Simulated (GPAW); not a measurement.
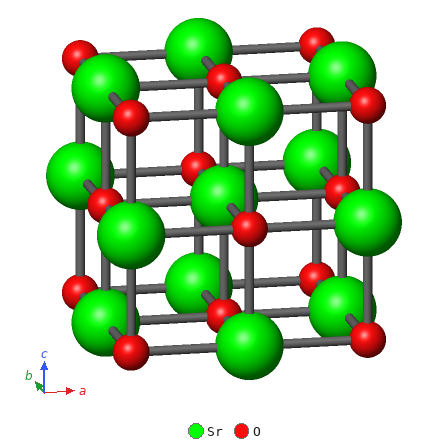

System: SrO, space group Fm-3m (No. 225). The picture shows the conventional cell.

Structure:
```
Sr O
1.0
     0.00000    2.56630    2.56630
     2.56630    0.00000    2.56630
     2.56630    2.56630    0.00000
Sr O
1 1
Direct
  0.50000 0.50000 0.50000
  0.00000 0.00000 0.00000
```

Method: PAW DFT in plane waves, on a grid or in atomic orbitals, collinear spins; energies at scaled volumes of the given cell, shape and fractions fixed, counted from the fit's minimum, third-order Birch-Murnaghan fit (GPAW 26.7.0). Level: r2SCAN with D3(BJ), collinear spin.

- k mesh: 6×6×6
- occupations: Fermi–Dirac
- smearing width: 0.05 eV
- potentials: GPAW PAW data sets (gpaw data 1.2.1)
- wave cutoff: 800 eV
- program settings: basis pw

What does the calculation give for the energy and pressure against volume? The volume takes the values 15.89, 16.23, 16.56, 16.90, 17.24, 17.58, 17.92 Å³/atom.

A third-order Birch–Murnaghan fit gives V0 = 17.09 Å³/atom, B0 = 96 GPa and B′ = 4.4. The energy is 28.65 meV/atom at volume 15.89 Å³/atom and 11.12 meV/atom at 17.92 Å³/atom; the lowest computed point is at volume 17.24 Å³/atom (0.42 meV/atom). The pressure falls from 8.11 GPa at volume 15.89 Å³/atom to −4.18 GPa at 17.92 Å³/atom, and changes sign near 17.07 Å³/atom.

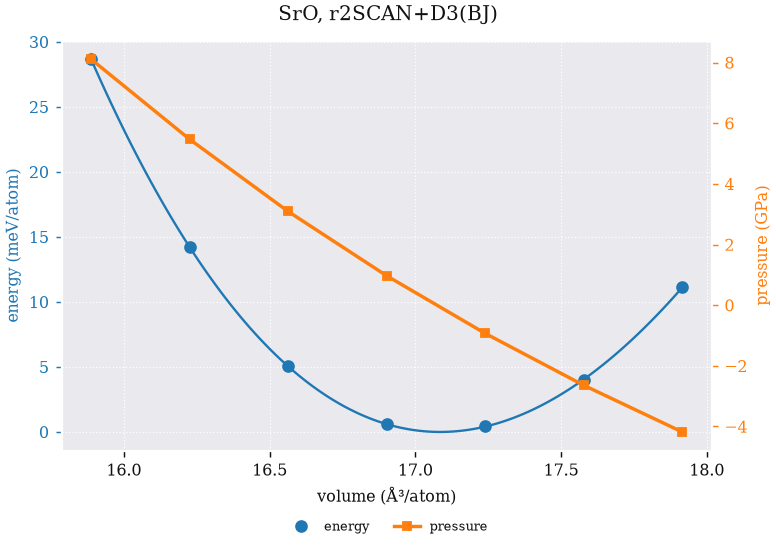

Note: coarse k mesh; the fit and the printed pressures don't fully agree, or the minimum lies near the end of the range.

The r2SCAN+D3(BJ) equation of state behind this (2 atoms in its input) needed 6.3 min on one thread of Arm Neoverse V2. The host was shared with other jobs.
